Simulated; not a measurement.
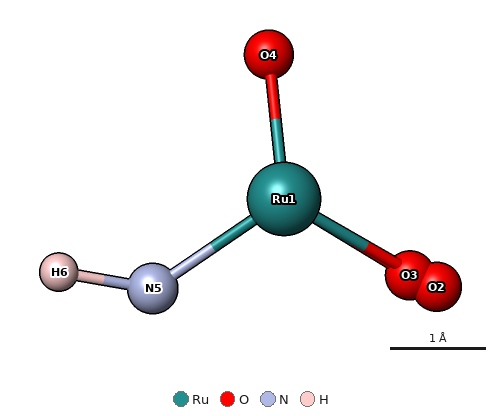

Fig. 1: The structure (ball-and-stick view, seen at a tilt; atoms are numbered from 1 in the order of the input). Sticks mark near contacts.

RuNHO3: single-point calculation

The run: single-point calculation of RuNHO3 (RuO3(NH)), multiplicity 3. Method and program: UKS r2SCAN-d3bj/def2-TZVP.

Some settings of this run were made unusual or wrong on purpose. The geometry comes from this level: PBE0-D4/def2-SVP. Figures and captions count atoms from 1; the log counts them from 0 in places.

Input file:
```yaml
crystal:
  periodic: [false, false, false]
  atoms:
    - {symbol: Ru, position_ang: [0.264539, 0.327607, 0.102456]}
    - {symbol: O, position_ang: [2.161245, 0.517113, -0.306221]}
    - {symbol: O, position_ang: [1.861245, 0.467113, -0.356221]}
    - {symbol: O, position_ang: [-0.648034, 1.607897, -0.470942]}
    - {symbol: N, position_ang: [-0.327457, -1.139096, -0.555895]}
    - {symbol: H, position_ang: [-1.260823, -1.559698, -0.488015]}
basis:
  gaussian: {orbitals: def2-TZVP}
magnetization: {spin_polarized: true, initial_magnetization: 2}
hamiltonian: {xc: {name: r2SCAN}, dispersion: d3bj}
scf: {omitted_lower_state_checks: [starts]}
output: {forces: true}
```

Hardware: 4 threads of Arm Neoverse V1, 23 GiB of memory available, shared host.

Command:
```bash
dft run in.yaml --threads 4 --pin off --events-out ev --progress --plain --max-ram 3916MiB
```

Output:
```
Warning: the engine holds no damping parameters fitted to this dispersion correction and functional, so the run takes those fitted to r2scan beside the three-body term, which d3bj leaves out (hamiltonian.dispersion, under Limitations)
Functional definition: r2SCAN
  name "r2SCAN"
  cite "Furness, Kaplan, Ning, Perdew & Sun, J. Phys. Chem. Lett. 11, 8208 (2020) doi:10.1021/acs.jpclett.0c02405"
  cite "Furness, Kaplan, Ning, Perdew & Sun, J. Phys. Chem. Lett. 11, 9248 (2020) doi:10.1021/acs.jpclett.0c03077"
  parent r2scan
  parameter k0 = 0.174
  parameter k1 = 0.065
  parameter a1 = 4.9479
  exchange = r2scan_x(k0 = k0, k1 = k1, a1 = a1)
  correlation = r2scan_c
these checks for a lower state are left out or cut short: starts
1006 factors; their error is unknown
mean field evaluation 1: about -9503.4209 eV, gradient 1.2e2 eV
mean field evaluation 2: about -9102.8205 eV, gradient 2.5e2 eV
mean field evaluation 4: about -9528.0944 eV, gradient 7.1e1 eV
mean field evaluation 8: about -9545.7415 eV, gradient 1.1e1 eV
mean field evaluation 16: about -9546.2568 eV, gradient 6.3e-2 eV
mean field evaluation 32: about -9546.2439 eV, gradient 9.7e-4 eV
a density is far from that of the atoms, so the factors are made again for it
1327 factors; integrals over basis functions are off by at most 1.2e-3 eV
mean field -9546.24338308 eV, -350.8179736519 hartree, gradient 1.3e-5 eV, S^2 2.041065; 0 other end points of the search recorded, 0 dependent functions left out
the calculation of the forces begins
reference -9546.24341232 eV, -350.8179747264 hartree; 25, 23 occupied and 145, 147 virtual orbitals, 1327 factors
Total energy: -9546.27711940 eV, -350.8192134388 hartree
Atom 0 at     0.264539     0.327607     0.102456 Å, force   -14.684701    -0.655944     2.732708 eV/Å
Atom 1 at     2.161245     0.517113    -0.306221 Å, force  4788.500862   798.037312   785.910480 eV/Å
Atom 2 at     1.861245     0.467113    -0.356221 Å, force -4772.590698  -797.285909  -788.176134 eV/Å
Atom 3 at    -0.648034     1.607897    -0.470942 Å, force    -1.687393     3.880750     0.058248 eV/Å
Atom 4 at    -0.327457    -1.139096    -0.555895 Å, force     0.562204    -4.591704    -0.128173 eV/Å
Atom 5 at    -1.260823    -1.559698    -0.488015 Å, force    -0.100273     0.615495    -0.397129 eV/Å
Dipole moment:     0.758842    -0.232515    -0.129683 e Å
Checks for a lower state left out: starts
```

Outcome:

| quantity | value |
| --- | --- |
| outcome | converged |
| total energy | −9546.2771 eV |
| mean-field energy | −9546.2434 eV |
| dispersion energy | −0.0337 eV |
| ⟨S²⟩ | 2.041 |
| SCF solution under orbital rotations | stable |
| largest force (length of the vector) | 4917.749 eV/Å |
| dipole moment | 3.86 D |
| wall time | 31 s (CPU time 2 min) |
| peak memory | 0.44 GiB |

What went wrong:

The input was spoiled on purpose: two atoms are placed far too close. The program still converged, but the numbers can't be taken as results for the intended system. The program warns: the dispersion correction has no parameters fitted for this combination and takes those fitted for r2SCAN with other terms.
